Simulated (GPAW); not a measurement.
**BaAg2As2: what the settings do to the optical spectrum**

Aim: to see which settings the spectrum of BaAg2As2 depends on, and what each costs.

Method: DFT, LDA, plane-wave PAW (GPAW data sets), scalar-relativistic, RPA, optical limit, in GPAW 26.7.0.

## Step 1: The starting structure

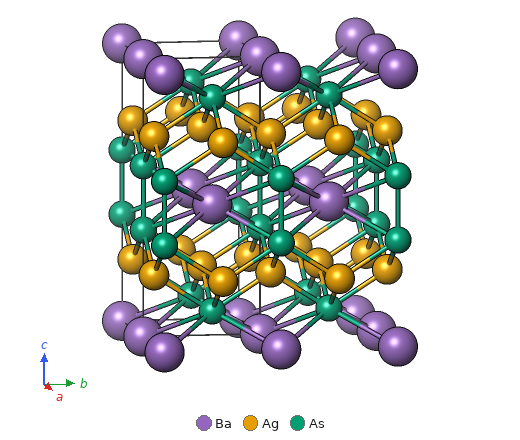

The starting structure, seen slightly off an axis (barium purple, silver orange, arsenic teal). 2×2×1 cells are drawn. This picture shows the conventional cell, with its axes. Some periodic images of atoms are drawn too.

## Step 2: Ground state

The self-consistent density comes first; it also tells whether there is a gap, which decides the occupations and the need for a Drude term.

This step: DFT, LDA, plane-wave PAW (GPAW data sets), scalar-relativistic, ground state (GPAW 26.7.0).

The input, gs.py:

```python
from ase import Atoms
from ase.dft.bandgap import bandgap
from gpaw import GPAW, PW, FermiDirac

atoms = Atoms(['Ba', 'Ag', 'Ag', 'As', 'As'],
              cell=[[-2.301250000000, 2.301250000000, 5.433600000000],
                    [2.301250000000, -2.301250000000, 5.433600000000],
                    [2.301250000000, 2.301250000000, -5.433600000000]],
              scaled_positions=[[0.000000000000, 0.000000000000, 0.000000000000],
                                [0.250000000000, 0.750000000000, 0.500000000000],
                                [0.750000000000, 0.250000000000, 0.500000000000],
                                [0.615800000000, 0.615800000000, 0.000000000000],
                                [0.384200000000, 0.384200000000, 0.000000000000]],
              pbc=[True, True, True])
atoms.calc = GPAW(mode=PW(450), xc='LDA', kpts={'size': (7, 7, 7), 'gamma': True},
                  occupations=FermiDirac(0.05), maxiter=150, txt='gs.txt')
print('energy (eV)', atoms.get_potential_energy())
print('Fermi level (eV)', atoms.calc.get_fermi_level())
print('valence electrons', atoms.calc.get_number_of_electrons())
print('gap (eV)', bandgap(atoms.calc, output=None)[0])
print('direct gap (eV)', bandgap(atoms.calc, direct=True, output=None)[0])
atoms.calc.write('gs.gpw')
```

On the command line:

```bash
> OMP_NUM_THREADS=1 python gs.py
```

Numbers of over 12 decimals in the logs are rounded to 6 here.

The program printed:

```text
__  _  _
 | _ |_)|_||  |
 |__||  | ||/\| - 26.7.0

Versions:
  Python: 3.12.14
  ASE:    3.29.0
  Numpy:  2.5.5
  Scipy:  1.18.1
  Libxc:  7.0.0

Input parameters:
  mode=PW(ecut=450.000000),
  kpts=MonkhorstPack(size=(7, 7, 7), gamma=True),
  maxiter=150,
  occupations=Occupations(name='fermi-dirac', width=0.05, fixmagmom=False),
  xc=XC(name='LDA')

Diagonalizing LCAO Hamiltonian
Converting LCAO to pw mode

       As
[...]
| band index |      eig [eV] | occ [0-2] |
|          0 |       -47.885 |     2.000 |
|        ... |               |           |
|         20 |         3.532 |     2.000 |
|         21 |         3.678 |     2.000 |
[...]
|         35 |        15.055 |     0.000 |
|         36 |        15.055 |     0.000 |

No gap
No difference between direct/indirect transitions

--- standard output ---
energy (eV) -23.293642
Fermi level (eV) 7.931359
valence electrons 54.0
gap (eV) 0.0
direct gap (eV) 0.0
[key lines of the parts left out:]
Converged in 9 steps
Free energy:     -23.302912
dipole moment: (-29.207246, -29.207246, 3.415811)  # |e|*Ang
```

Run time: 80 s. Hardware: 1 thread of Arm Neoverse V1, shared host; peak memory 0.27 GiB.

Numbers from this step:

* energy: -23.29 eV
* Fermi energy: 7.931 eV
* electrons: 54

There are states at the Fermi level within the smearing, so the occupations stay smeared and the carriers get a Drude term.

## Step 3: Bands for the response

At the fixed density, many empty bands are solved on the mesh of the response, since the spectrum sums over them.

This step: DFT, LDA, plane-wave PAW (GPAW data sets), scalar-relativistic, bands at fixed density (GPAW 26.7.0).

The input, nscf.py:

```python
from ase.dft.bandgap import bandgap
from gpaw import GPAW, FermiDirac

calc = GPAW('gs.gpw').fixed_density(kpts={'size': (12, 12, 12), 'gamma': True}, nbands=71, convergence={'bands': 65},
                                    occupations=FermiDirac(0.05), txt='nscf.txt')
print('gap (eV)', bandgap(calc, output=None)[0])
print('direct gap (eV)', bandgap(calc, direct=True, output=None)[0])
print('top band over the Fermi level (eV)', min(calc.get_eigenvalues(kpt=k)[64] for k in range(len(calc.get_ibz_k_points()))) - calc.get_fermi_level())
calc.write('full.gpw', mode='all')
```

On the command line:

```bash
> OMP_NUM_THREADS=1 python nscf.py
```

The program printed:

```text
Diagonalizing LCAO Hamiltonian
Converting LCAO to pw mode
convergence criteria:
- Maximum integral of absolute [eigenst]ate change: 4e-08 eV^2 / valence electron
maximum number of iterations: 150

SCF iterations
|iter     |      energy | eigst |  dens |
|iter:   1||             | +3.10 |       |
|iter:   2||             | +1.83 |       |
|iter:   3||             | +0.69 |       |
[...]
|iter:  18||             | -6.72 |       |
|iter:  19||             | -7.09 |       |
|iter:  20||             | -7.42c|       |
SCF steps: 20
  __  _  _
 | _ |_)|_||  |
 |__||  | ||/\| - 26.7.0

Versions:
  Python: 3.12.14
  ASE:    3.29.0
  Numpy:  2.5.5
  Scipy:  1.18.1
  Libxc:  7.0.0

Input parameters:
  mode=PW(ecut=450.000000),
  convergence={'bands': 65},
  gpts=array([32, 32, 32]),
  kpts=MonkhorstPack(size=(12, 12, 12), gamma=True),
  maxiter=150,
  nbands=71,
  occupations=Occupations(name='fermi-dirac', width=0.05, fixmagmom=False),
  parallel={},
  xc=XC(name='LDA')

--- standard output ---
gap (eV) 0.0
direct gap (eV) 0.0
top band over the Fermi level (eV) 20.249175
```

It took 20 min on 1 thread; peak memory 0.8 GiB.

## Step 4: Dielectric function, RPA

Transitions between filled and empty bands, summed over the zone, give the optical response, so mesh, band count and broadening shape it.

The induced potential is part of this response.

This step: DFT, LDA, plane-wave PAW (GPAW data sets), scalar-relativistic, RPA, optical limit (GPAW 26.7.0).

The input, df.py:

```python
from gpaw.response.df import DielectricFunction

df = DielectricFunction('full.gpw', frequencies={'type': 'nonlinear', 'domega0': 0.03, 'omega2': 8},
                        ecut=50,
                        eta=0.2,
                        nbands=65,
                        rate=0.05,
                        txt='df.txt')
for direction in ['x', 'z']:
    df.get_dielectric_function(xc='RPA', direction=direction, filename=f'df_{direction}.csv')
```

On the command line:

```bash
> OMP_NUM_THREADS=1 python df.py
```

The program printed:

```text
Using integrator: PointIntegrator
NonLinearFrequencyDescriptor(from 0.000 to 78.754 eV, 518 points)
Nonperiodic BCs:  [False False False]
Using integrator: PointIntegrator
NonLinearFrequencyDescriptor(from 0.000 to 78.754 eV, 518 points)
Nonperiodic BCs:  [False False False]
Using integrator: PointIntegrator

Calculating chi0 body with:
    Ground state adapter containing:
    Number of spins: 1
    Number of kpoints: 1728
    Number of irreducible kpoints: 163
    Number of completely occupied states: 25
    Number of partially occupied states: 29

[...]
Integral kind: spectral function wings

Calculating drude chi0 with:
    Number of frequency points:518
    Plasma frequency decay rate: 0.05 eV

    Ground state adapter containing:
    Number of spins: 1
    Number of kpoints: 1728
    Number of irreducible kpoints: 163
    Number of completely occupied states: 25
    Number of partially occupied states: 29

Symmetries of q_c:
    Direct symmetries (Uq -> q): 16
    Indirect symmetries (TUq -> q): 0
In total 16 allowed symmetries.

163 groups of equivalent kpoints. 90.567130% reduction.

Integral kind: intraband
Plasma frequency:
[[2.44-0.j 0.  +0.j 0.  -0.j]
 [0.  +0.j 2.44-0.j 0.  -0.j]
 [0.  -0.j 0.  -0.j 3.92+0.j]]
```

Run time: 3.8 min. Hardware: 1 thread; peak memory 0.62 GiB.

Sum at mesh points, not converged in k. Table of Im ε by photon energy; read off at these points:

```csv
photon energy (eV),E ∥ x,E ∥ z
1.0,7.64,32.4
1.6,9.20,20.6
2.0,8.39,13.8
3.0,10.3,9.43
4.0,9.20,6.53
5.0,7.03,5.87
6.0,5.42,5.10
7.0,4.38,4.00
8.0,3.39,3.06
9.0,2.54,2.08
10.0,1.75,1.49
11.0,1.33,1.23
12.0,0.958,0.936
13.0,0.880,0.852
14.0,0.821,0.783
15.0,0.844,0.859
16.0,0.949,0.822
17.0,0.853,0.748
18.0,0.864,0.790
19.0,0.869,0.777
20.0,0.721,0.725
```

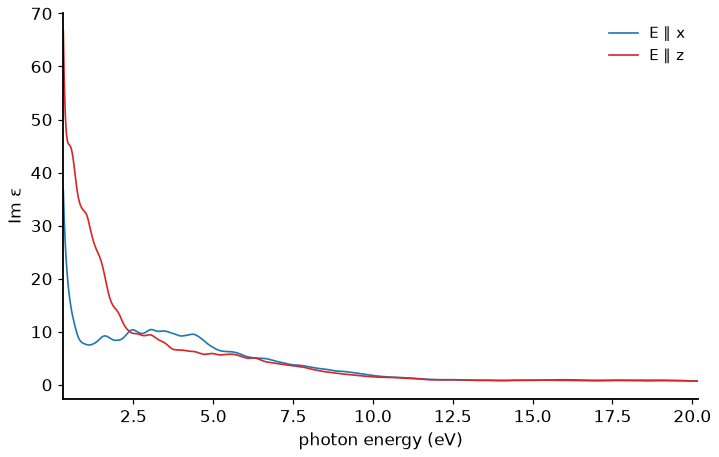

Im ε against photon energy.

The Im ε (E ∥ x) has a distinct peak at 3.06 eV. 

## Step 5: Broadening, 0.3 eV

Only the lines' width or shape changes, not the transitions.

The input, df.py:

```python
from gpaw.response.df import DielectricFunction

df = DielectricFunction('full.gpw', frequencies={'type': 'nonlinear', 'domega0': 0.03, 'omega2': 8},
                        ecut=50,
                        eta=0.3,
                        nbands=65,
                        rate=0.05,
                        txt='df.txt')
for direction in ['x']:
    df.get_dielectric_function(xc='RPA', direction=direction, filename=f'df_{direction}.csv')
```

On the command line:

```bash
> OMP_NUM_THREADS=1 python df.py
```

The program printed:

```text
Using integrator: PointIntegrator
NonLinearFrequencyDescriptor(from 0.000 to 78.754 eV, 518 points)
Nonperiodic BCs:  [False False False]
Using integrator: PointIntegrator
NonLinearFrequencyDescriptor(from 0.000 to 78.754 eV, 518 points)
Nonperiodic BCs:  [False False False]
Using integrator: PointIntegrator

Calculating chi0 body with:
    Ground state adapter containing:
    Number of spins: 1
    Number of kpoints: 1728
    Number of irreducible kpoints: 163
    Number of completely occupied states: 25
    Number of partially occupied states: 29

[...]
Integral kind: spectral function wings

Calculating drude chi0 with:
    Number of frequency points:518
    Plasma frequency decay rate: 0.05 eV

    Ground state adapter containing:
    Number of spins: 1
    Number of kpoints: 1728
    Number of irreducible kpoints: 163
    Number of completely occupied states: 25
    Number of partially occupied states: 29

Symmetries of q_c:
    Direct symmetries (Uq -> q): 16
    Indirect symmetries (TUq -> q): 0
In total 16 allowed symmetries.

163 groups of equivalent kpoints. 90.567130% reduction.

Integral kind: intraband
Plasma frequency:
[[2.44-0.j 0.  +0.j 0.  -0.j]
 [0.  +0.j 2.44-0.j 0.  -0.j]
 [0.  -0.j 0.  -0.j 3.92+0.j]]
```

It took 3.7 min on 1 thread; peak memory 0.61 GiB.

The runs together. The Im ε by photon energy; read off at these points:

| photon energy (eV) | base run | broadening, 0.3 eV |
| --- | --- | --- |
| 1.0 | 7.64 | 7.67 |
| 1.6 | 9.20 | 8.54 |
| 2.0 | 8.39 | 8.37 |
| 3.0 | 10.3 | 9.80 |
| 4.0 | 9.20 | 9.06 |
| 5.0 | 7.03 | 7.02 |
| 6.0 | 5.42 | 5.43 |
| 7.0 | 4.38 | 4.36 |
| 8.0 | 3.39 | 3.37 |
| 9.0 | 2.54 | 2.55 |
| 10.0 | 1.75 | 1.79 |
| 11.0 | 1.33 | 1.35 |
| 12.0 | 0.958 | 0.999 |
| 13.0 | 0.880 | 0.905 |
| 14.0 | 0.821 | 0.843 |
| 15.0 | 0.844 | 0.860 |
| 16.0 | 0.949 | 0.940 |
| 17.0 | 0.853 | 0.863 |
| 18.0 | 0.864 | 0.864 |
| 19.0 | 0.869 | 0.854 |
| 20.0 | 0.721 | 0.722 |

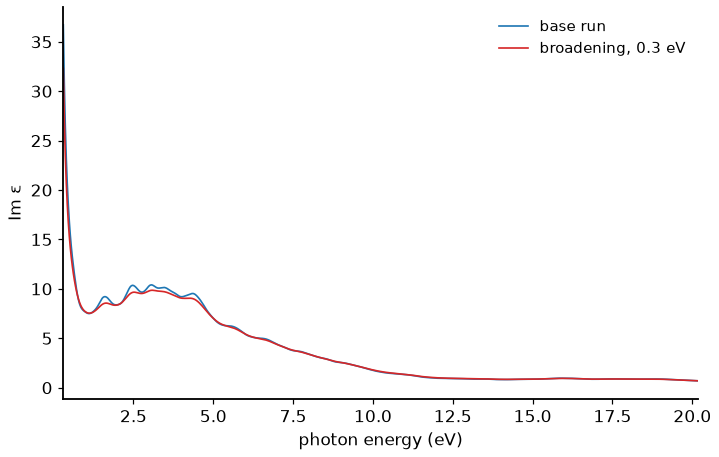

Im ε, plotted against photon energy.

The Im ε (base run) has a distinct peak at 3.06 eV. 

## Step 6: Another setting tried

In this try the input is made faulty on purpose, to show what that does.

df.py: that of step 5 with these lines changed.

```diff
@@ -4,4 +4,4 @@
                         ecut=50,
-                        eta=0.3,
-                        nbands=65,
+                        eta=0.2,
+                        nbands=125,
                         rate=0.05,
```

On the command line:

```bash
> OMP_NUM_THREADS=1 python df.py
```

The program printed:

```text

--- standard output ---
[traceback left out]
AssertionError: (125, 71)
```

It took 1.5 s on 1 thread; peak memory 0.2 GiB.

The run ended with an error.

The fault put into the input: more bands than the ground-state file holds.

The cure is to go back to the base run's input.

## Step 7: Carrier damping, 0.4 eV

The Drude term's damping is changed.

df.py: that of step 6 with these lines changed.

```diff
@@ -5,4 +5,4 @@
                         eta=0.2,
-                        nbands=125,
-                        rate=0.05,
+                        nbands=65,
+                        rate=0.4,
                         txt='df.txt')
```

On the command line:

```bash
> OMP_NUM_THREADS=1 python df.py
```

The program printed:

```text
Using integrator: PointIntegrator
NonLinearFrequencyDescriptor(from 0.000 to 78.754 eV, 518 points)
Nonperiodic BCs:  [False False False]
Using integrator: PointIntegrator
NonLinearFrequencyDescriptor(from 0.000 to 78.754 eV, 518 points)
Nonperiodic BCs:  [False False False]
Using integrator: PointIntegrator

Calculating chi0 body with:
    Ground state adapter containing:
    Number of spins: 1
    Number of kpoints: 1728
    Number of irreducible kpoints: 163
    Number of completely occupied states: 25
    Number of partially occupied states: 29

[...]
Integral kind: spectral function wings

Calculating drude chi0 with:
    Number of frequency points:518
    Plasma frequency decay rate: 0.4 eV

    Ground state adapter containing:
    Number of spins: 1
    Number of kpoints: 1728
    Number of irreducible kpoints: 163
    Number of completely occupied states: 25
    Number of partially occupied states: 29

Symmetries of q_c:
    Direct symmetries (Uq -> q): 16
    Indirect symmetries (TUq -> q): 0
In total 16 allowed symmetries.

163 groups of equivalent kpoints. 90.567130% reduction.

Integral kind: intraband
Plasma frequency:
[[2.44-0.j 0.  +0.j 0.  -0.j]
 [0.  +0.j 2.44-0.j 0.  -0.j]
 [0.  -0.j 0.  -0.j 3.92+0.j]]
```

The job ended after 3.7 min (1 thread; peak memory 0.62 GiB).

The runs together. Im ε against photon energy; read off at these points:

```
photon energy (eV)  base run  carrier damping, 0.4 eV
               1.0      7.64                        -
               1.6      9.20                     10.1
               2.0      8.39                     8.86
               2.5      10.3                     10.6
               3.0      10.3                     10.5
               4.0      9.20                     9.27
               5.0      7.03                     7.06
               6.0      5.42                     5.44
               7.0      4.38                     4.40
               8.0      3.39                     3.39
               9.0      2.54                     2.55
              10.0      1.75                     1.75
              11.0      1.33                     1.34
              12.0     0.958                    0.960
              13.0     0.880                    0.882
              14.0     0.821                    0.822
              15.0     0.844                    0.845
              16.0     0.949                    0.950
              17.0     0.853                    0.854
              18.0     0.864                    0.865
              19.0     0.869                    0.869
              20.0     0.721                    0.722
```

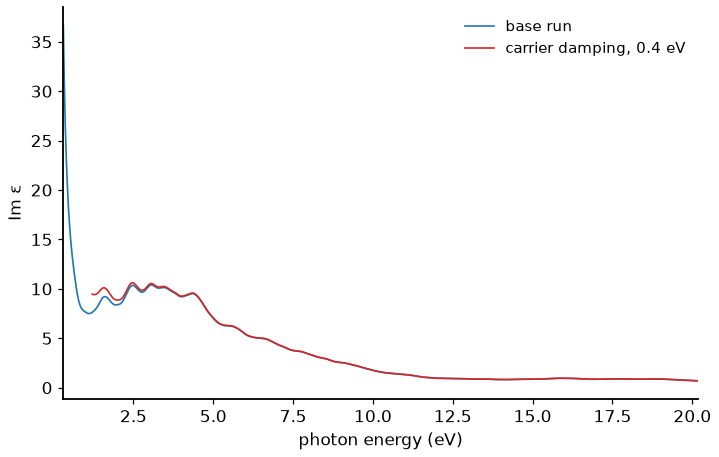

Im ε, plotted against photon energy.

The Im ε (base run) has a distinct peak at 3.06 eV. 

## Step 8: Local-field cutoff, 20 eV

The size of the dielectric matrix is changed.

The input, df.py:

```python
from gpaw.response.df import DielectricFunction

df = DielectricFunction('full.gpw', frequencies={'type': 'nonlinear', 'domega0': 0.03, 'omega2': 8},
                        ecut=20,
                        eta=0.2,
                        nbands=65,
                        rate=0.05,
                        txt='df.txt')
for direction in ['z']:
    df.get_dielectric_function(xc='RPA', direction=direction, filename=f'df_{direction}.csv')
```

On the command line:

```bash
> OMP_NUM_THREADS=1 python df.py
```

The program printed:

```text
Using integrator: PointIntegrator
NonLinearFrequencyDescriptor(from 0.000 to 78.754 eV, 518 points)
Nonperiodic BCs:  [False False False]
Using integrator: PointIntegrator
NonLinearFrequencyDescriptor(from 0.000 to 78.754 eV, 518 points)
Nonperiodic BCs:  [False False False]
Using integrator: PointIntegrator

Calculating chi0 body with:
    Ground state adapter containing:
    Number of spins: 1
    Number of kpoints: 1728
    Number of irreducible kpoints: 163
    Number of completely occupied states: 25
    Number of partially occupied states: 29

[...]
Integral kind: spectral function wings

Calculating drude chi0 with:
    Number of frequency points:518
    Plasma frequency decay rate: 0.05 eV

    Ground state adapter containing:
    Number of spins: 1
    Number of kpoints: 1728
    Number of irreducible kpoints: 163
    Number of completely occupied states: 25
    Number of partially occupied states: 29

Symmetries of q_c:
    Direct symmetries (Uq -> q): 16
    Indirect symmetries (TUq -> q): 0
In total 16 allowed symmetries.

163 groups of equivalent kpoints. 90.567130% reduction.

Integral kind: intraband
Plasma frequency:
[[2.44-0.j 0.  +0.j 0.  -0.j]
 [0.  +0.j 2.44-0.j 0.  -0.j]
 [0.  -0.j 0.  -0.j 3.92+0.j]]
```

Elapsed: 3.6 min, on 1 thread; peak memory 0.43 GiB.

The local-field cutoff is low, so local fields may not be converged.

The runs together. Im ε against photon energy; read off at these points:

```
photon energy (eV)  base run  local-field cutoff, 20 eV
                 2      13.8                       13.8
                 4      6.53                       6.52
                 6      5.10                       5.12
                 8      3.06                       3.03
                10      1.49                       1.49
                12     0.936                      0.948
                14     0.783                      0.801
                16     0.822                      0.851
                18     0.790                      0.810
                20     0.725                      0.744
```

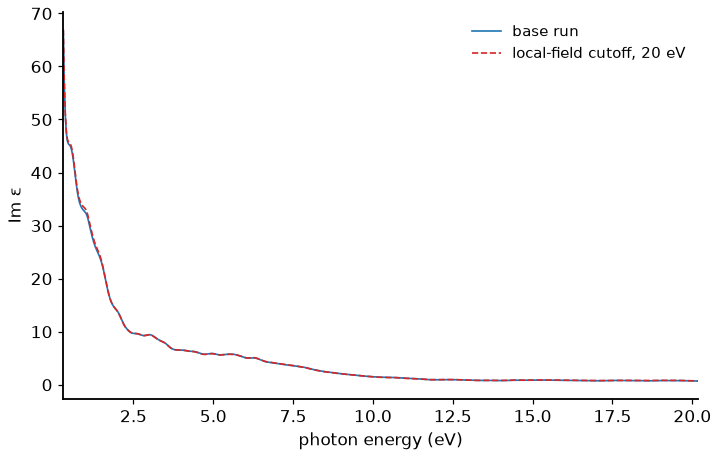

Im ε against photon energy.

## Step 9: What came out

**Reading.** The carriers' damping of 0.05 eV is typed, not computed; it shapes the response at the lowest energies. Spin-orbit coupling is left out although heavy atoms are present. The curves end at 20 eV, about where the summed bands run out. In this version of GPAW the matrix elements of the optical limit are incomplete, which can lower ε − 1 by up to a tenth where first-row anions or d states rule, and shift it by more in d metals. GPAW's carrier term has the form −ωp²/(ω + i·rate)², which damps like twice the rate and fails at low energy, so the curves leave the lowest energies out. In the base run the sum runs over mesh points 0.16 Å⁻¹ apart with no interpolation, so peaks are partly noise of the mesh, and the Drude plasma energy, a sum over the Fermi surface, isn't converged.

[Machine, clock and banner lines and Python warnings are left out of the logs.]

[Logs are printed without paths, hosts, clocks, repeated set-up lines and the standing remarks that a program may print on its own settings, such as how far it seeks lower states.]

[Hosts, paths, dates, database ids (printed as entryN), source tags and the programs' standing remarks are cut or masked in the printed files.]
